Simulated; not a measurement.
Run report: C, single-point calculation (part 1 of 3)

System: C (slab, 16 atoms in the cell).
Method: DFT, PBEsol, plane waves, PAW, spin-polarised.

The structure derives from an entry of the Crystallography Open Database. Figures and captions count atoms from 1; the log counts them from 0 in places.

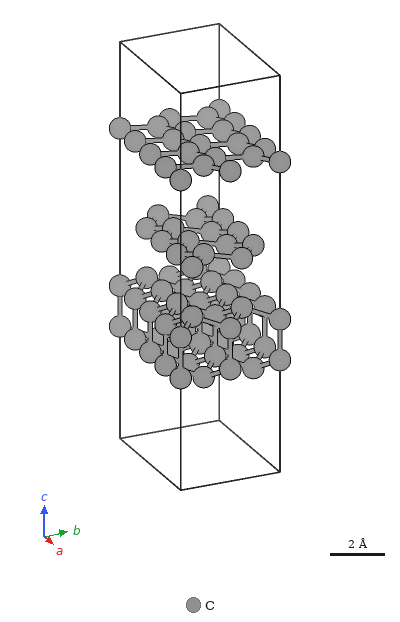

Figure 1. The input geometry (ball-and-stick view of the 2 × 2 repeat of the cell, with the vacuum cut short, seen slightly off an axis). An atom can appear more than once, as a periodic image.

**Input file**
```yaml
crystal:
  lattice:
    - [5.0258452082, 0.0, 0.0]
    - [-1.2564613021, 2.1762548129, 0.0]
    - [0.0, 0.0, 21.6683263218]
  atoms:
    - { symbol: C, position: [0.6666666667, 0.6666666667, 0.346127333], spin: 3.0 }
    - { symbol: C, position: [0.1666666667, 0.6666666667, 0.346127333], spin: 2.0 }
    - { symbol: C, position: [0.5, 0.0, 0.369800051], spin: 1.0 }
    - { symbol: C, position: [0.0, 0.0, 0.369800051], spin: 1.0 }
    - { symbol: C, position: [0.0, 0.0, 0.440818205], spin: 2.0 }
    - { symbol: C, position: [0.5, 0.0, 0.440818205], spin: 3.0 }
    - { symbol: C, position: [0.8333333333, 0.3333333333, 0.464490923], spin: 1.0 }
    - { symbol: C, position: [0.3333333333, 0.3333333333, 0.464490923], spin: 2.0 }
    - { symbol: C, position: [0.3333337103, 0.3333337103, 0.5506144611], spin: 3.0 }
    - { symbol: C, position: [0.8333337103, 0.3333337103, 0.5506144611], spin: 2.0 }
    - { symbol: C, position: [0.1666678452, 0.6666678452, 0.5602966913], spin: 3.0 }
    - { symbol: C, position: [0.6666678452, 0.6666678452, 0.5602966913], spin: 2.0 }
    - { symbol: C, position: [0.6666815426, 0.6666815426, 0.7152103491], spin: 3.0 }
    - { symbol: C, position: [0.1666815426, 0.6666815426, 0.7152103491], spin: 2.0 }
    - { symbol: C, position: [0.5000147961, 1.47961e-05, 0.7152751444], spin: 2.0 }
    - { symbol: C, position: [1.47961e-05, 1.47961e-05, 0.7152751444], spin: 1.0 }
basis:
  ecutwfc: 420
kpoints:
  mp_grid: { grid: [6, 12, 1] }
hamiltonian:
  xc: pbesol
scf:
  occupations: { method: gaussian, width: 0.05 }
output:
  forces: true
  eigenvalues: true
efield:
  axis: 3
  dipole_correction: true
  ramp_width: 0.04
magnetization:
  spin_polarized: true
```

Machine: 2 threads of Arm Neoverse V1, 24 GiB of memory available, shared host.

Launch command:
```bash
dft run input.yaml --threads 2 --pin off --max-ram 5120MiB --backend cpu --events-out ev --progress --plain --runs-dir out
```

**The program's output**
```
Engine: dft, aarch64-unknown-linux-gnu
Pseudopotentials: kind: paw
Pseudopotential: C, paw, valence charge 4, recommended cutoff 420 eV (normal), C.paw
Functional definition: PBEsol
  exchange = pbesol_x
  correlation = pbesol_c
Crystal: 16 atoms, lattice volume = 236.998 Å³
Basis set: ecut = 420 eV, 4639 PW (Γ), exchange–correlation on 72×36×300 points (8 copies of the dense FFT grid, shifted against one another)
Bands: 65, of which v1, the nominal top of the filled ones, is band 32 counted from 1 (31 counted from 0)
Symmetry: 2 space group operations
k-points: 25 of 72 (time reversal used)
Non-local potential: C, projectors of the file, l = 0: 2, l = 1: 2, l = 2: 1
PAW form: soft (Blöchl's): semilocal exchange-correlation on the pseudo side does not see the compensation charge
PAW frozen core: C, regenerated for the run's functional, and the local potential with it (the file was generated under x = pbe(κ = 0.804, μ = 0.2195149727645171), c = pbe(β = 0.06672455060314922))
PAW one-centre angular grid: C, 110 points (default); XC on 64 Gauss nodes
Initial density: superposition of atomic densities (neutral atoms: chi_scale 0, normalization atom)
Starting moments: Σ|m| = 33 μB on 16 of 16 sites
Initial wavefunctions: pseudopotential atomic-orbital guess
Functional: x = pbesol(κ = 0.804, μ = 0.12345679012345678), c = pbesol(β = 0.046)
```

The run behind this (16 atoms in its input) took 76 s (wall time) on 2 threads of Arm Neoverse V1. The machine was shared, so the time is rough. The program was a development build.
